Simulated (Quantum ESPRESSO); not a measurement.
# BP: infrared lines

BP, cubic, space group F4̄3m (No. 216), with a = 4.493 Å. Zone-centre modes computed with LDA in Quantum ESPRESSO (a plane-wave cutoff of 680 eV and 12 × 12 × 12 k-points), at the computed lattice constants. Each line is drawn with a width of 8 cm⁻¹, chosen for the plot; the lines are those of transverse modes, and the longitudinal ones of polar modes lie higher.

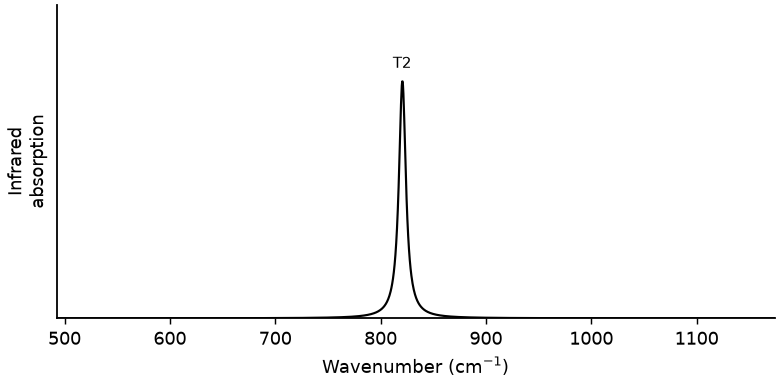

With two atoms in the primitive cell there are 3 optical modes. The two transverse ones lie at 820.7 cm⁻¹; the longitudinal one is lifted by its electric field.

Measured cost of this study's runs, whether or not they are used above (LDA, BP, 2 atoms, k-mesh 12×12×12, cutoff 50 Ry), on shared hosts:

| program | run | hardware | wall time |
| --- | --- | --- | --- |
| Quantum ESPRESSO's pw.x | SCF | 4 MPI ranks of Arm Neoverse V2 | 4 s |
| Quantum ESPRESSO's ph.x | phonons by linear response | 4 MPI ranks of Arm Neoverse V2 | 37 s |
| Quantum ESPRESSO's dynmat.x | zone-centre modes, IR and Raman | 1 thread of Arm Neoverse V2 | 0.46 s |

Each time is that of one step. Some steps read the files of earlier runs, which need not all be listed here.

[This study's Quantum ESPRESSO runs used version 7.5.]
